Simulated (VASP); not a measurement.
# A VASP study of InP (r2SCAN): structure first, properties next

What structure and properties does r2SCAN give InP, and how near are they to the measured ones? The steps: full relaxation (r2SCAN), second relaxation, single point with fields (r2SCAN), bands along the symmetry lines (r2SCAN), density of states (r2SCAN), zone-centre phonons (r2SCAN), elastic tensor by finite strains (r2SCAN), optical spectrum (r2SCAN), bands along the symmetry lines (r2SCAN + SOC), band structure (HSE06), band structure (TB-mBJ) and a single point (r2SCAN), changed input. Left out of this account: 1 further run (core levels: core levels are not valid at this level). The start is a cell from a database of measured crystal structures.

Main program and level: VASP 6.6.1; r2SCAN; plane waves and PAW (In_d, P), in the first sound run; inputs show where later runs differ.

Experimental background.

For InP, zinc blende (B3) (undoped (001) wafer, vertical gradient freeze, not indented), “Effect of the Indentation Load on the Raman Spectra of the InP Crystal” (2022, pmc:9331096) gives, by confocal micro-Raman, 532 nm: Raman mode (TO) 306.9 ± 0.3 cm⁻¹ [TO mode is forbidden in backscattering from a (001) surface, so the line is weak].

## 1. The starting structure

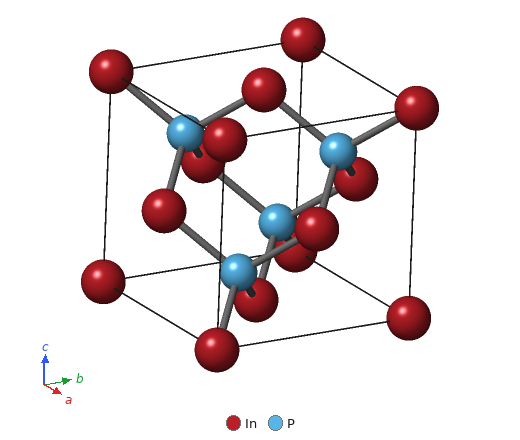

The cell as given, slightly off an axis (indium red, phosphorus blue). This picture shows the conventional cell, with its axes. Bonds to atoms that aren't drawn are left out. Some periodic images of atoms are drawn too.

Coordinates:

```cif
data_structure
_symmetry_space_group_name_H-M 'P 1'
_symmetry_Int_Tables_number 1
_cell_length_a 4.1498
_cell_length_b 4.1498
_cell_length_c 4.1498
_cell_angle_alpha 60.000
_cell_angle_beta 60.000
_cell_angle_gamma 60.000
_cell_volume 50.53
loop_
_atom_site_label
_atom_site_type_symbol
_atom_site_fract_x
_atom_site_fract_y
_atom_site_fract_z
_atom_site_occupancy
In1 In 0.00000 0.00000 0.00000 1
P2 P 0.25000 0.25000 0.25000 1
```

## 2. Full relaxation (r2SCAN)

The start need not lie at this functional's minimum. ISIF = 3 frees volume, shape and positions, and EDIFFG sets the threshold on forces and stress at which the search stops. r2SCAN adds the kinetic-energy density, costs more than a GGA and is run with LASPH.

INCAR reads:

```
SYSTEM = InP
PREC = Accurate
ENCUT = 400
EDIFF = 1E-06
NELM = 100
ISMEAR = 0
SIGMA = 0.05
LREAL = .FALSE.
ALGO = Normal
METAGGA = R2SCAN
LASPH = .TRUE.
NBANDS = 15
LORBIT = 11
LWAVE = .FALSE.
LCHARG = .FALSE.
KPAR = 2
IBRION = 2
NSW = 60
ISIF = 3
EDIFFG = -0.01
```

POSCAR reads:

```
InP
1.0
    0.0000000000      2.9343500000      2.9343500000
    2.9343500000      0.0000000000      2.9343500000
    2.9343500000      2.9343500000      0.0000000000
In P
1 1
Direct
    0.0000000000      0.0000000000      0.0000000000
    0.2500000000      0.2500000000      0.2500000000
```

KPOINTS reads:

```
Automatic mesh
0
Gamma
7 7 7
0 0 0
```

The projector-augmented-wave data sets are In_d and P (PBE family, release 64).

Command:

```console
mpirun -np 2 vasp_std
```

The program printed:

```text
[banner, memory and clock lines left out]
running    2 mpi-ranks, on    1 nodes
 distrk:  each k-point on    1 cores,    2 groups
 distr:  one band on    1 cores,    1 groups

 POSCAR found type information on POSCAR InP
 POSCAR found :  2 types and       2 ions
|                                                                             |
|               ----> ADVICE to this user running VASP <----                  |
|                                                                             |
|     You enforced a specific xc type in the INCAR file but a different       |
|     [... a line on the potential file left out ...]
|     I HOPE YOU KNOW WHAT YOU ARE DOING!                                     |
|                                                                             |

 LDA part: xc-table for (None), standard interpolation
 POSCAR, INCAR and KPOINTS ok, starting setup
 FFT: planning ... GRIDC
 FFT: planning ... GRID_SOFT
 FFT: planning ... GRID
 WAVECAR not read
 entering main loop
       N       E                     dE             d eps       ncg     rms          rms(c)
DAV:   1     0.822111394899E+02    0.82211E+02   -0.74595E+03   600   0.115E+03
DAV:   2    -0.284101501630E+02   -0.11062E+03   -0.10624E+03   635   0.287E+02
DAV:   3    -0.356954146612E+02   -0.72853E+01   -0.72436E+01   817   0.785E+01
DAV:   4    -0.358861253327E+02   -0.19071E+00   -0.19067E+00   749   0.134E+01
DAV:   5    -0.358945662728E+02   -0.84409E-02   -0.84407E-02   949   0.229E+00    0.748E+00
DAV:   6    -0.322968486465E+02    0.35977E+01   -0.16808E+00   747   0.302E+01    0.394E+00
DAV:   7    -0.322795557231E+02    0.17293E-01   -0.27504E-01   698   0.412E+00    0.248E+00
DAV:   8    -0.322885248498E+02   -0.89691E-02   -0.17605E-02   803   0.125E+00    0.110E+00
DAV:   9    -0.322899149420E+02   -0.13901E-02   -0.22820E-03   715   0.397E-01    0.976E-02
DAV:  10    -0.322899302626E+02   -0.15321E-04   -0.38720E-04   775   0.218E-01    0.138E-01
DAV:  11    -0.322899605305E+02   -0.30268E-04   -0.38631E-05   884   0.482E-02    0.949E-02
DAV:  12    -0.322899583730E+02    0.21574E-05   -0.35775E-05   719   0.891E-02    0.640E-02
DAV:  13    -0.322899577980E+02    0.57504E-06   -0.25906E-06   817   0.135E-02
   1 F= -.32289958E+02 E0= -.32289958E+02  d E =-.322900E+02
 curvature:   0.00 expect dE= 0.000E+00 dE for cont linesearch  0.000E+00
 trial: gam= 0.00000 g(F)=  0.356E-45 g(S)=  0.124E-01 ort = 0.000E+00 (trialstep = 0.100E+01)
 search vector abs. value=  0.124E-01
 bond charge predicted
       N       E                     dE             d eps       ncg     rms          rms(c)
DAV:   1    -0.324250133875E+02   -0.13506E+00   -0.33828E+00   747   0.388E+01    0.267E+00
DAV:   2    -0.323111893521E+02    0.11382E+00   -0.21725E-01   761   0.107E+01    0.903E-01
DAV:   3    -0.322923603325E+02    0.18829E-01   -0.52443E-02   761   0.525E+00    0.735E-01
DAV:   4    -0.322927628631E+02   -0.40253E-03   -0.33735E-03   614   0.520E-01    0.787E-01
DAV:   5    -0.322922043935E+02    0.55847E-03   -0.66593E-04   677   0.217E-01    0.355E-01
DAV:   6    -0.322918293885E+02    0.37501E-03   -0.65161E-04   783   0.259E-01    0.102E-01
DAV:   7    -0.322918442905E+02   -0.14902E-04   -0.15254E-04   628   0.944E-02    0.690E-02
DAV:   8    -0.322918379353E+02    0.63553E-05   -0.32931E-05   740   0.525E-02    0.196E-02
DAV:   9    -0.322918356105E+02    0.23248E-05   -0.64900E-06   817   0.197E-02    0.337E-02
DAV:  10    -0.322918358906E+02   -0.28009E-06   -0.22571E-07   314   0.452E-03
   2 F= -.32291836E+02 E0= -.32291836E+02  d E =-.187809E-02
 trial-energy change:   -0.001878  1 .order   -0.002264   -0.012384    0.007856
 step:   0.5841(harm=  0.6119)  dis= 0.00000  next Energy=   -32.293497 (dE=-0.354E-02)
 bond charge predicted
       N       E                     dE             d eps       ncg     rms          rms(c)
DAV:   1    -0.323168754757E+02   -0.25040E-01   -0.56234E-01   747   0.151E+01    0.117E+00
DAV:   2    -0.322965901443E+02    0.20285E-01   -0.39487E-02   768   0.487E+00    0.362E-01
DAV:   3    -0.322935300471E+02    0.30601E-02   -0.79716E-03   775   0.210E+00    0.318E-01
DAV:   4    -0.322935811755E+02   -0.51128E-04   -0.49312E-04   614   0.204E-01    0.329E-01
DAV:   5    -0.322935655447E+02    0.15631E-04   -0.60403E-05   841   0.747E-02    0.215E-01
DAV:   6    -0.322934734219E+02    0.92123E-04   -0.21709E-04   811   0.176E-01    0.989E-02
DAV:   7    -0.322934593811E+02    0.14041E-04   -0.13083E-04   716   0.899E-02    0.426E-02
DAV:   8    -0.322934615859E+02   -0.22048E-05   -0.81007E-06   719   0.339E-02    0.258E-02
DAV:   9    -0.322934627960E+02   -0.12102E-05   -0.23927E-06   690   0.197E-02    0.991E-03
DAV:  10    -0.322934634577E+02   -0.66169E-06   -0.67653E-07   347   0.101E-02
   3 F= -.32293463E+02 E0= -.32293463E+02  d E =-.350566E-02
 curvature:  -0.30 expect dE=-0.648E-06 dE for cont linesearch -0.648E-06
 trial: gam=-0.01294 g(F)=  0.149E-43 g(S)=  0.213E-05 ort = 0.162E-03 (trialstep = 0.917E+00)
 search vector abs. value=  0.466E-09
 reached required accuracy - stopping structural energy minimisation
```

The job ended after 2.5 min (2 MPI ranks of AMD EPYC 7571, shared host; peak memory 0.26 GiB; 4.6 min of CPU time).

Lines that name or quote the potential files are left out of all logs, and their timing lines are given in words.

Parts of OUTCAR (step 2):

```text
ion  position               nearest neighbor table
   1  0.000  0.000  0.000-   2 2.54   2 2.54   2 2.54   2 2.54
   2  0.250  0.250  0.250-   1 2.54   1 2.54   1 2.54   1 2.54

  LATTYP: Found a face centered cubic cell.
 ALAT       =     5.8687000000

 Subroutine GETGRP returns: Found 24 space group operations
 (whereof 24 operations were pure point group operations)

The static configuration has the point symmetry T_d .

 Found     20 irreducible k-points:

   k-points           NKPTS =     20   k-points in BZ     NKDIM =     20   number of bands    NBANDS=     15

   dimension x,y,z NGX =    28 NGY =   28 NGZ =   28
   dimension x,y,z NGXF=    56 NGYF=   56 NGZF=   56

   ENCUT  =  400.0 eV  29.40 Ry    5.42 a.u.   6.77  6.77  6.77*2*pi/ulx,y,z

   NELECT =      18.0000    total number of electrons

 k-points in reciprocal lattice and weights: Automatic mesh
   0.00000000  0.00000000  0.00000000       0.003
   0.14285714  0.00000000  0.00000000       0.023
   0.28571429  0.00000000  0.00000000       0.023
   0.42857143  0.00000000  0.00000000       0.023
   0.14285714  0.14285714  0.00000000       0.017
   0.28571429  0.14285714  0.00000000       0.070
   0.42857143  0.14285714  0.00000000       0.070
  -0.42857143  0.14285714  0.00000000       0.070
  -0.28571429  0.14285714  0.00000000       0.070
[...]
-0.42857143  0.42857143  0.14285714       0.070
  -0.28571429  0.42857143  0.14285714       0.070

 average (electrostatic) potential at core
       1-101.4369       2 -85.9499

 E-fermi :   5.0719

 k-point     1 :       0.0000    0.0000    0.0000
  band No.  band energies     occupation
    ...
      5      -9.6686      2.00000
      6      -7.0709      2.00000
      7       4.7808      2.00000
      8       4.7808      2.00000
      9       4.7808      2.00000
     10       5.8240      0.00000
     11       9.2198      0.00000
     12       9.2198      0.00000
     13       9.2198      0.00000
     14      13.7924      0.00000
    ...

 k-point     2 :       0.1429    0.0000    0.0000
  band No.  band energies     occupation
    ...
      5      -9.6683      2.00000
      6      -6.8342      2.00000
      7       3.0034      2.00000
      8       4.5473      2.00000
      9       4.5473      2.00000
     10       6.8173      0.00000
     11       9.4574      0.00000
     12       9.5708      0.00000
     13       9.5708      0.00000
     14      13.9305      0.00000
    ...

 k-point     3 :       0.2857    0.0000    0.0000
  band No.  band energies     occupation
    ...
      5      -9.6645      2.00000
      6      -6.1955      2.00000
      7       0.8216      2.00000
      8       4.1217      2.00000
      9       4.1217      2.00000
     10       6.8350      0.00000
     11       9.9841      0.00000
     12       9.9841      0.00000
     13      10.8994      0.00000
     14      13.9714      0.00000
    ...

  Total        0.0054222      0.0054222      0.0054222      0.0000000      0.0000000      0.0000000
  in kB        0.1689476      0.1689476      0.1689476      0.0000000      0.0000000      0.0000000
  external PRESSURE =       0.1689476 kB  Pullay stress =       0.0000000 kB

  energy-cutoff  :      400.00
  volume of cell :       51.42
      direct lattice vectors                 reciprocal lattice vectors
    -0.000000000  2.951451857  2.951451857    -0.169408150  0.169408150  0.169408150
     2.951451857  0.000000000  2.951451857     0.169408150 -0.169408150  0.169408150
     2.951451857  2.951451857 -0.000000000     0.169408150  0.169408150 -0.169408150

 POSITION                                       TOTAL-FORCE (eV/Angst)
 -----------------------------------------------------------------------------------
      0.00000      0.00000     -0.00000        -0.000000     -0.000000     -0.000000
      1.47573      1.47573      1.47573         0.000000      0.000000      0.000000
 -----------------------------------------------------------------------------------
    total drift:                                0.000003      0.000003      0.000003

  FREE ENERGIE OF THE ION-ELECTRON SYSTEM (eV)
  ---------------------------------------------------
  free  energy   TOTEN  =       -32.2934634577 eV

  energy  without entropy=      -32.2934634577  energy(sigma->0) =      -32.29346346

 reached required accuracy - stopping structural energy minimisation

 total charge
# of ion       s       p       d       tot
------------------------------------------
    1        0.816   0.782   9.900  11.498
    2        1.018   1.506   0.000   2.523
--------------------------------------------------
tot          1.833   2.288   9.900  14.021

[... 3 further parts left out ...]
```

CONTCAR:

```
InP
   1.00000000000000
    -0.0000000000000000    2.9514518570931778    2.9514518570931778
     2.9514518570931778    0.0000000000000000    2.9514518570931778
     2.9514518570931778    2.9514518570931778   -0.0000000000000000
  In              P
     1     1
Direct
     0.0000000000000000    0.0000000000000000    0.0000000000000000
     0.2500000000000000    0.2500000000000000    0.2500000000000000
```

The gap is read on the k-mesh alone, so it is an upper bound where the band edges lie off the mesh. The PAW data sets were made with PBE, which is usual practice but a small mismatch for other functionals. The run keeps the 24 symmetry operations of its start, so it cannot find a distortion of lower symmetry.

Step by step:

```
step  energy less that of the first step (eV)  largest force (eV/Å)  pressure (GPa)  volume (Å³)
   1                                   0.0000                0.0000            1.31        50.53
   2                                  -0.0019                0.0000           -0.81        52.06
   3                                  -0.0035                0.0000            0.02        51.42
```

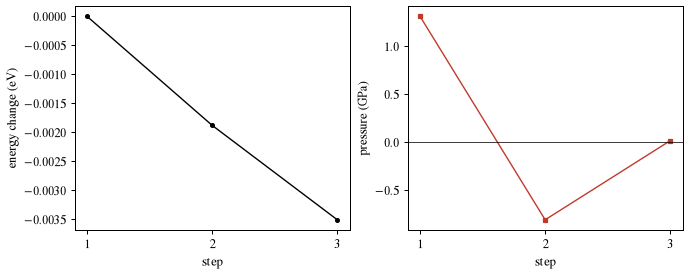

Energy and pressure along the relaxation.

```
conventional cell, symmetrised  before  after  change
                         a (Å)   5.869  5.903  +0.6 %
                         b (Å)   5.869  5.903  +0.6 %
                         c (Å)   5.869  5.903  +0.6 %
              volume (Å³/atom)   25.27  25.71  +1.8 %
```

The relaxed structure:

```xyz
2
Lattice="0.0000 2.9515 2.9515 2.9515 0.0000 2.9515 2.9515 2.9515 0.0000" Properties=species:S:1:pos:R:3 pbc="T T T"
In    0.0000    0.0000    0.0000
P     1.4757    1.4757    1.4757
```

This step gave:

```
electrons                       : 18
bands                           : 15
irreducible k-points            : 20
symmetry operations             : 24
free energy (TOTEN)             : -32.29 eV
Fermi energy                    : 5.072 eV
pressure                        : 0.01689 GPa
metallic                        : no
valence top at k                : 0, 0, 0
conduction bottom at k          : 0, 0, 0
least direct gap at k           : 0, 0, 0
SCF cycles over all ionic steps : 33
gap on the k-mesh               : 1.043 eV
least direct gap on the k-mesh  : 1.043 eV
```

It ends with forces that vanish by symmetry and a pressure of 0.02 GPa. The volume lies +1.8 % from that of the database's start.

(Part 1 of 7 ends here.)

[Lines on the potential files, build, host, timing and source positions are cut from VASP's logs without a mark.]

[Logs are printed without paths, hosts, clocks, repeated set-up lines and the standing remarks that a program may print on its own settings, such as how far it seeks lower states.]

[Hosts, paths, dates, database ids (printed as entryN), source tags and the programs' standing remarks are cut or masked in the printed files.]

[A measured line is paired with the nearest computed mode of its activity, which favours agreement.]

[In band tables of VASP the shares of atoms and orbitals are scaled to a sum of 1 inside the atoms' spheres.]
